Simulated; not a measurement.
**AlH3+ (doublet): from Hartree-Fock to the top rungs at distance Al1–H3 = 4.190 Å, cc-pVDZ**

Aim: climb from Hartree-Fock through coupled cluster and multireference methods for AlH3+ (doublet) at one geometry and basis, and see what each rung misses.

Method: cc-pVDZ, core rule «outside noble gas», up to 5 orbitals frozen; program: unnamed code, Gaussian basis.

Plan: UHF; CCSD(T) on ROHF; CCSD(T) on UHF; BCCD(T) on ROHF; CISD; CCSDT(Q) on ROHF; CCSDT(Q) on UHF; CASSCF and MRCISD+Q, 3 electrons in 3 orbitals; CASSCF and NEVPT2, 3 electrons in 3 orbitals; Full CI.

39 further runs of the same task are left out: 20 for a known fault of the program, 14 that didn't finish, 5 set aside as unsound or not needed.

## Step 1: What is computed

The geometry derives from a PBE0/def2-TZVP stationary point (not a proven minimum). One bond is set to the value named and the two fragments are kept rigid.

4 atoms, charge 1, spin multiplicity 2.

Atoms are counted from 1 here; the program's logs count them from 0.

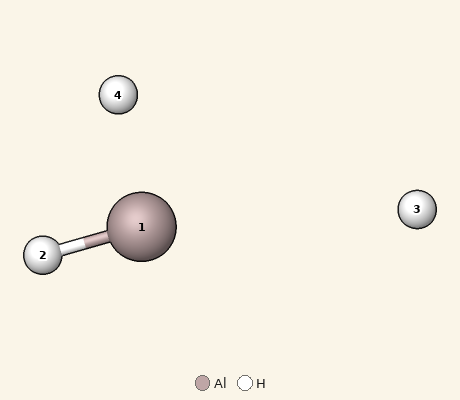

The geometry (aluminium light grey, hydrogen white); atoms are numbered from 1 in the order of the file.

In the tables R marks a restricted open-shell determinant and U an unrestricted one; 'pair' is the active space of 3 electrons in 3 orbitals; energies count from the table's Hartree-Fock row.

## Step 2: UHF

Input file in.yaml:

```yaml
crystal:
  periodic: [false, false, false]
  atoms:
    - {symbol: Al, position_ang: [0.000000, 0.047573, -0.087814]}
    - {symbol: H, position_ang: [0.000000, 0.216615, -1.639012]}
    - {symbol: H, position_ang: [0.000000, 0.501494, 4.077526]}
    - {symbol: H, position_ang: [0.000000, -1.991599, -0.087814]}
basis:
  gaussian: {orbitals: cc-pVDZ}
total_charge: 1
magnetization: {spin_polarized: true, initial_magnetization: 1}
hamiltonian: {xc: hf}
output: {orbitals: {seedname: orbitals}}
```

On the command line:

```sh
$ dft run in.yaml --threads 1 --pin off --events-out ev --progress --plain --max-ram 2393MiB
```

Output:

```text
Functional definition: HF
  name "HF"
  cite "Fock, Z. Phys. 61, 126 (1930) doi:10.1007/BF01340294"
  parent pbe
  exchange = exact_x
  correlation = 0
308 factors; integrals over basis functions are off by at most 1.6e-3 eV
mean field evaluation 1: about -6613.1652 eV, gradient 8.9e0 eV
mean field evaluation 2: about -6613.1659 eV, gradient 8.9e0 eV
mean field evaluation 4: about -6617.0581 eV, gradient 1.9e0 eV
mean field evaluation 8: about -6617.1919 eV, gradient 7.8e-2 eV
mean field evaluation 16: about -6617.7750 eV, gradient 1.2e-1 eV
mean field evaluation 32: about -6617.6565 eV, gradient 2.4e0 eV
mean field evaluation 64: about -6615.9434 eV, gradient 4.4e0 eV
mean field evaluation 96: about -6617.1920 eV, gradient 6.1e-3 eV
mean field -6617.78341278 eV, -243.1990547248 hartree, gradient 1.9e-5 eV, S^2 1.506644; 6 other end points of the search recorded, 0 dependent functions left out
reference -6617.78341278 eV, -243.1990547248 hartree; 8, 7 occupied and 25, 26 virtual orbitals, 308 factors
Total energy: -6617.78341278 eV, -243.1990547248 hartree
```

It took 0.36 s on 1 thread of Arm Neoverse V1, shared host.

From the report: ⟨S²⟩ of the determinant 1.507 (pure doublet: 0.75). The determinant is far from a pure spin state, so its energy mixes those of several spin states (harmless only where they are near-degenerate, as at dissociation).

## Step 3: CCSD(T) on ROHF

in.yaml: that of step 2 with these lines changed.

```diff
@@ -10,4 +10,3 @@
 total_charge: 1
-magnetization: {spin_polarized: true, initial_magnetization: 1}
-hamiltonian: {xc: hf}
-output: {orbitals: {seedname: orbitals}}
+magnetization: {spin_polarized: false, initial_magnetization: 1}
+correlation: {method: ccsd_t, electrons: outside_noble_gas}
```

Launched as before.

Output:

```text
Functional definition: HF
  name "HF"
  cite "Fock, Z. Phys. 61, 126 (1930) doi:10.1007/BF01340294"
  parent pbe
  exchange = exact_x
  correlation = 0
308 factors; integrals over basis functions are off by at most 1.6e-3 eV
mean field evaluation 1: about -6612.5597 eV, gradient 9.9e0 eV
mean field evaluation 2: about -6612.5605 eV, gradient 9.9e0 eV
mean field evaluation 4: about -6616.9229 eV, gradient 3.8e0 eV
mean field evaluation 8: about -6617.1890 eV, gradient 3.1e-1 eV
mean field evaluation 16: about -6612.5591 eV, gradient 9.9e0 eV
mean field evaluation 32: about -6616.1923 eV, gradient 8.1e0 eV
mean field -6617.19196296 eV, -243.1773193451 hartree, gradient 2.2e-6 eV, S^2 0.750000; 2 other end points of the search recorded, 0 dependent functions left out
mean field evaluation 64: about -6617.1920 eV, gradient 6.0e-3 eV
mean field evaluation 96: about -6616.8590 eV, gradient 7.6e0 eV
mean field evaluation 128: about -6617.1920 eV, gradient 9.2e-4 eV
mean field evaluation 160: about -6616.8815 eV, gradient 3.4e0 eV
determinant -6617.19196296 eV, -243.1773193451 hartree, with singles and doubles -6619.56802591 eV, -243.2646380480 hartree
determinant -6616.83562506 eV, -243.1642241686 hartree, with singles and doubles -6619.55541053 eV, -243.2641744411 hartree
determinant -6616.83562506 eV, -243.1642241686 hartree, with singles and doubles -6619.55153680 eV, -243.2640320841 hartree
determinant -6617.19196296 eV, -243.1773193451 hartree, with singles and doubles -6619.55095286 eV, -243.2640106249 hartree
unrestricted determinant -6617.78341278 eV, -243.1990547248 hartree, S^2 1.5066
5 core orbitals not correlated: weight in the atoms' cores, before any rotation towards them, 1.000 or more for the frozen orbitals, at most 0.000 for the correlated occupied ones
reference -6617.19196296 eV, -243.1773193451 hartree; 3, 2 occupied and 25, 26 virtual orbitals, 308 factors
second order -1.60595649 eV of doubles, -0.00001484 eV of singles
cycle   1  -2.35899040 eV  change   -5.0e-7 eV  update   5.4e-6
perturbative correction -0.04707444 eV, -0.0017299538 hartree
Total energy: -6619.59802781 eV, -243.2657405972 hartree
```

It took 1.1 s on 1 thread of Arm Neoverse V1, shared host.

From the report: correlation -2.4061 eV; T1 0.039; largest double amplitude 0.18.

## Step 4: CCSD(T) on UHF

in.yaml: that of step 3 with these lines changed.

```diff
@@ -10,3 +10,3 @@
 total_charge: 1
-magnetization: {spin_polarized: false, initial_magnetization: 1}
+magnetization: {spin_polarized: true, initial_magnetization: 1}
 correlation: {method: ccsd_t, electrons: outside_noble_gas}
```

The command is unchanged.

Output:

```text
Functional definition: HF
  name "HF"
  cite "Fock, Z. Phys. 61, 126 (1930) doi:10.1007/BF01340294"
  parent pbe
  exchange = exact_x
  correlation = 0
308 factors; integrals over basis functions are off by at most 1.6e-3 eV
mean field evaluation 1: about -6613.1652 eV, gradient 8.9e0 eV
mean field evaluation 2: about -6613.1659 eV, gradient 8.9e0 eV
mean field evaluation 4: about -6617.0581 eV, gradient 1.9e0 eV
mean field evaluation 8: about -6617.1919 eV, gradient 7.8e-2 eV
mean field evaluation 16: about -6617.7750 eV, gradient 1.2e-1 eV
mean field evaluation 32: about -6617.7834 eV, gradient 2.3e-6 eV
mean field evaluation 64: about -6617.3677 eV, gradient 1.2e0 eV
mean field evaluation 96: about -6617.3329 eV, gradient 2.8e-6 eV
mean field evaluation 128: about -6607.7681 eV, gradient 8.0e0 eV
mean field evaluation 160: about -6615.5234 eV, gradient 2.7e0 eV
mean field evaluation 192: about -6615.9383 eV, gradient 1.0e-1 eV
mean field evaluation 224: about -6614.5836 eV, gradient 6.0e0 eV
mean field evaluation 256: about -6617.7118 eV, gradient 1.1e0 eV
mean field evaluation 288: about -6614.4654 eV, gradient 7.8e-2 eV
mean field evaluation 320: about -6608.5677 eV, gradient 4.7e0 eV
mean field evaluation 352: about -6617.0551 eV, gradient 2.4e0 eV
mean field evaluation 384: about -6614.4650 eV, gradient 4.1e-4 eV
mean field -6617.78341278 eV, -243.1990547248 hartree, gradient 7.9e-6 eV, S^2 1.506644; 14 other end points of the search recorded, 0 dependent functions left out
determinant -6617.78341278 eV, -243.1990547248 hartree, with singles and doubles -6619.38103794 eV, -243.2577663667 hartree
determinant -6617.77494157 eV, -243.1987434136 hartree, with singles and doubles -6619.38019823 eV, -243.2577355081 hartree
determinant -6617.33294076 eV, -243.1825001836 hartree, with singles and doubles -6618.55303290 eV, -243.2273377428 hartree
determinant -6615.93833227 eV, -243.1312492668 hartree, with singles and doubles -6617.84192739 eV, -243.2012050973 hartree
determinant -6614.46495632 eV, -243.0771036993 hartree, with singles and doubles -6615.55194007 eV, -243.1170496156 hartree
determinant -6614.46460255 eV, -243.0770906984 hartree, with singles and doubles -6615.55064580 eV, -243.1170020518 hartree
determinant -6617.78341278 eV, -243.1990547248 hartree, with singles and doubles -6619.50982376 eV, -243.2624991582 hartree
determinant -6617.77494157 eV, -243.1987434136 hartree, with singles and doubles -6619.50855664 eV, -243.2624525923 hartree
determinant -6617.19197097 eV, -243.1773196394 hartree, with singles and doubles -6619.57508499 eV, -243.2648974641 hartree
5 core orbitals not correlated: weight in the atoms' cores, before any rotation towards them, 1.000 or more for the frozen orbitals, at most 0.000 for the correlated occupied ones
reference -6617.78341278 eV, -243.1990547248 hartree; 3, 2 occupied and 25, 26 virtual orbitals, 308 factors
second order -0.95429804 eV of doubles, -0.00000000 eV of singles
cycle   1  -1.72641130 eV  change   -3.1e-7 eV  update   6.4e-6
cycle   2  -1.72641223 eV  change   -9.3e-7 eV  update   5.8e-6
cycle   3  -1.72641220 eV  change    3.0e-8 eV  update   4.4e-6
cycle   4  -1.72640986 eV  change    2.3e-6 eV  update   3.1e-6
cycle   5  -1.72640760 eV  change    2.3e-6 eV  update   1.8e-6
cycle   6  -1.72640444 eV  change    3.2e-6 eV  update   1.1e-6
perturbative correction -0.05655861 eV, -0.0020784906 hartree
Total energy: -6619.56637583 eV, -243.2645774084 hartree
```

Wall time 1.7 s (1 thread of Arm Neoverse V1, shared host).

From the report: ⟨S²⟩ of the determinant 1.507 (pure doublet: 0.75); correlation -1.7830 eV; T1 0.144; largest double amplitude 0.18. The determinant is far from a pure spin state, so its energy mixes those of several spin states (harmless only where they are near-degenerate, as at dissociation).

## Step 5: BCCD(T) on ROHF

in.yaml: that of step 4 with these lines changed.

```diff
@@ -10,3 +10,3 @@
 total_charge: 1
-magnetization: {spin_polarized: true, initial_magnetization: 1}
-correlation: {method: ccsd_t, electrons: outside_noble_gas}
+magnetization: {spin_polarized: false, initial_magnetization: 1}
+correlation: {method: bccd_t, electrons: outside_noble_gas}
```

Same command.

Output:

```text
Functional definition: HF
  name "HF"
  cite "Fock, Z. Phys. 61, 126 (1930) doi:10.1007/BF01340294"
  parent pbe
  exchange = exact_x
  correlation = 0
308 factors; integrals over basis functions are off by at most 1.6e-3 eV
mean field evaluation 1: about -6612.5597 eV, gradient 9.9e0 eV
mean field evaluation 2: about -6612.5605 eV, gradient 9.9e0 eV
mean field evaluation 4: about -6616.9229 eV, gradient 3.8e0 eV
mean field evaluation 8: about -6617.1890 eV, gradient 3.1e-1 eV
mean field evaluation 16: about -6612.5591 eV, gradient 9.9e0 eV
mean field evaluation 32: about -6616.1923 eV, gradient 8.1e0 eV
mean field -6617.19196296 eV, -243.1773193451 hartree, gradient 2.2e-6 eV, S^2 0.750000; 2 other end points of the search recorded, 0 dependent functions left out
mean field evaluation 64: about -6617.1920 eV, gradient 6.0e-3 eV
mean field evaluation 96: about -6616.8590 eV, gradient 7.6e0 eV
mean field evaluation 128: about -6617.1920 eV, gradient 9.2e-4 eV
mean field evaluation 160: about -6616.8815 eV, gradient 3.4e0 eV
determinant -6617.19196296 eV, -243.1773193451 hartree, with singles and doubles -6619.56802591 eV, -243.2646380480 hartree
determinant -6616.83562506 eV, -243.1642241686 hartree, with singles and doubles -6619.55541053 eV, -243.2641744411 hartree
determinant -6616.83562506 eV, -243.1642241686 hartree, with singles and doubles -6619.55153680 eV, -243.2640320841 hartree
determinant -6617.19196296 eV, -243.1773193451 hartree, with singles and doubles -6619.55095286 eV, -243.2640106249 hartree
unrestricted determinant -6617.78341278 eV, -243.1990547248 hartree, S^2 1.5066
5 core orbitals not correlated: weight in the atoms' cores, before any rotation towards them, 1.000 or more for the frozen orbitals, at most 0.000 for the correlated occupied ones
reference -6617.19196296 eV, -243.1773193451 hartree; 3, 2 occupied and 25, 26 virtual orbitals, 308 factors
second order -1.60595649 eV of doubles, -0.00001484 eV of singles
cycle   1  -2.36012690 eV  change   -1.1e-3 eV  update   1.8e-2
cycle   2  -2.35841780 eV  change    1.7e-3 eV  update   4.3e-3
cycle   3  -2.35688166 eV  change    1.5e-3 eV  update   1.7e-3
cycle   4  -2.35589531 eV  change    9.9e-4 eV  update   5.4e-4
cycle   5  -2.35556456 eV  change    3.3e-4 eV  update   2.6e-4
cycle   6  -2.35539765 eV  change    1.7e-4 eV  update   1.7e-4
cycle   7  -2.35534976 eV  change    4.8e-5 eV  update   1.1e-4
cycle   8  -2.35538109 eV  change   -3.1e-5 eV  update   7.7e-5
cycle   9  -2.35539414 eV  change   -1.3e-5 eV  update   6.4e-5
cycle  10  -2.35539915 eV  change   -5.0e-6 eV  update   4.8e-5
cycle  11  -2.35539157 eV  change    7.6e-6 eV  update   2.0e-5
cycle  12  -2.35539238 eV  change   -8.1e-7 eV  update   6.5e-6
cycle  13  -2.35539234 eV  change    4.4e-8 eV  update   2.5e-6
perturbative correction -0.04910253 eV, -0.0018044847 hartree
Total energy: -6619.59645783 eV, -243.2656829017 hartree
```

Wall time 1.3 s (1 thread of Arm Neoverse V1, shared host).

From the report: correlation -2.4045 eV; largest double amplitude 0.18.

## Step 6: CISD

in.yaml: that of step 5 with these lines changed.

```diff
@@ -11,2 +11,2 @@
 magnetization: {spin_polarized: false, initial_magnetization: 1}
-correlation: {method: bccd_t, electrons: outside_noble_gas}
+correlation: {active_space: {ras: {orbitals: [2, 1, 25], electrons: 5, max_holes: 2, max_particles: 2}, fixed_orbitals: true}}
```

The command is unchanged.

Output:

```text
Functional definition: HF
  name "HF"
  cite "Fock, Z. Phys. 61, 126 (1930) doi:10.1007/BF01340294"
  parent pbe
  exchange = exact_x
  correlation = 0
308 factors; integrals over basis functions are off by at most 1.6e-3 eV
mean field evaluation 1: about -6612.5597 eV, gradient 9.9e0 eV
mean field evaluation 2: about -6612.5605 eV, gradient 9.9e0 eV
mean field evaluation 4: about -6616.9229 eV, gradient 3.8e0 eV
mean field evaluation 8: about -6617.1890 eV, gradient 3.1e-1 eV
mean field evaluation 16: about -6617.0981 eV, gradient 2.7e0 eV
mean field -6617.19196296 eV, -243.1773193451 hartree, gradient 2.2e-6 eV, S^2 0.750000; 2 other end points of the search recorded, 0 dependent functions left out
reference -6617.19196296 eV, -243.1773193451 hartree; 8, 7 occupied and 25, 26 virtual orbitals, 308 factors
state -6619.46615979 eV, -243.2608945370 hartree
Total energy: -6619.46615979 eV, -243.2608945370 hartree
```

Wall time 0.39 s (1 thread of Arm Neoverse V1, shared host).

From the report: 4,222 determinants.

## Step 7: CCSDT(Q) on ROHF

in.yaml: that of step 6 with these lines changed.

```diff
@@ -11,2 +11,2 @@
 magnetization: {spin_polarized: false, initial_magnetization: 1}
-correlation: {active_space: {ras: {orbitals: [2, 1, 25], electrons: 5, max_holes: 2, max_particles: 2}, fixed_orbitals: true}}
+correlation: {method: ccsdt_q, electrons: outside_noble_gas}
```

Same command.

Output:

```text
Functional definition: HF
  name "HF"
  cite "Fock, Z. Phys. 61, 126 (1930) doi:10.1007/BF01340294"
  parent pbe
  exchange = exact_x
  correlation = 0
574 factors; integrals over basis functions are off by at most 2.4e-7 eV
mean field evaluation 1: about -6612.5596 eV, gradient 9.9e0 eV
mean field evaluation 2: about -6612.5606 eV, gradient 9.9e0 eV
mean field evaluation 4: about -6616.9230 eV, gradient 3.8e0 eV
mean field evaluation 8: about -6617.1890 eV, gradient 3.1e-1 eV
mean field evaluation 16: about -6612.5590 eV, gradient 9.9e0 eV
mean field evaluation 32: about -6616.1924 eV, gradient 8.1e0 eV
mean field -6617.19197294 eV, -243.1773197116 hartree, gradient 2.3e-6 eV, S^2 0.750000; 2 other end points of the search recorded, 0 dependent functions left out
mean field evaluation 64: about -6617.1920 eV, gradient 6.0e-3 eV
mean field evaluation 96: about -6616.8589 eV, gradient 7.6e0 eV
mean field evaluation 128: about -6617.1920 eV, gradient 9.2e-4 eV
mean field evaluation 160: about -6616.8816 eV, gradient 3.4e0 eV
determinant -6617.19197294 eV, -243.1773197116 hartree, with singles and doubles -6619.56805959 eV, -243.2646392854 hartree
determinant -6616.83563546 eV, -243.1642245510 hartree, with singles and doubles -6619.55544016 eV, -243.2641755300 hartree
determinant -6616.83563546 eV, -243.1642245510 hartree, with singles and doubles -6619.55155858 eV, -243.2640328847 hartree
determinant -6617.19197294 eV, -243.1773197116 hartree, with singles and doubles -6619.55097382 eV, -243.2640113952 hartree
unrestricted determinant -6617.78342937 eV, -243.1990553348 hartree, S^2 1.5066
5 core orbitals not correlated: weight in the atoms' cores, before any rotation towards them, 1.000 or more for the frozen orbitals, at most 0.000 for the correlated occupied ones
reference -6617.19197294 eV, -243.1773197116 hartree; 3, 2 occupied and 25, 26 virtual orbitals, 574 factors
second order -1.60601667 eV of doubles, -0.00001484 eV of singles
cycle   1  -2.01624532 eV  change   -4.1e-1 eV  update   7.9e-2
cycle   2  -2.35732277 eV  change   -3.4e-1 eV  update   4.6e-2
cycle   3  -2.39385941 eV  change   -3.7e-2 eV  update   2.1e-2
cycle   4  -2.41326006 eV  change   -1.9e-2 eV  update   1.2e-2
cycle   5  -2.42472001 eV  change   -1.1e-2 eV  update   6.5e-3
cycle   6  -2.42220516 eV  change    2.5e-3 eV  update   2.3e-3
cycle   7  -2.42352009 eV  change   -1.3e-3 eV  update   1.2e-3
cycle   8  -2.42410761 eV  change   -5.9e-4 eV  update   5.5e-4
cycle   9  -2.42330445 eV  change    8.0e-4 eV  update   2.2e-4
cycle  10  -2.42354845 eV  change   -2.4e-4 eV  update   1.2e-4
cycle  11  -2.42352034 eV  change    2.8e-5 eV  update   9.5e-5
cycle  12  -2.42353767 eV  change   -1.7e-5 eV  update   8.4e-5
cycle  13  -2.42349261 eV  change    4.5e-5 eV  update   7.2e-5
cycle  14  -2.42348679 eV  change    5.8e-6 eV  update   5.1e-5
cycle  15  -2.42351977 eV  change   -3.3e-5 eV  update   3.4e-5
cycle  16  -2.42352532 eV  change   -5.6e-6 eV  update   2.5e-5
cycle  17  -2.42352276 eV  change    2.6e-6 eV  update   1.9e-5
cycle  18  -2.42351224 eV  change    1.1e-5 eV  update   1.4e-5
cycle  19  -2.42351371 eV  change   -1.5e-6 eV  update   7.2e-6
cycle  20  -2.42351729 eV  change   -3.6e-6 eV  update   3.6e-6
cycle  21  -2.42351884 eV  change   -1.6e-6 eV  update   2.4e-6
cycle  22  -2.42351908 eV  change   -2.4e-7 eV  update   1.2e-6
cycle  23  -2.42351893 eV  change    1.5e-7 eV  update   7.3e-7
cycle  24  -2.42351901 eV  change   -7.3e-8 eV  update   3.8e-7
perturbative correction -0.00067148 eV, -0.0000246763 hartree
Total energy: -6619.61616342 eV, -243.2664070686 hartree
```

It took 5 s on 1 thread of Arm Neoverse V1, shared host.

From the report: correlation -2.4242 eV; T1 0.041; largest double amplitude 0.19.

[end of part 1 of 2]
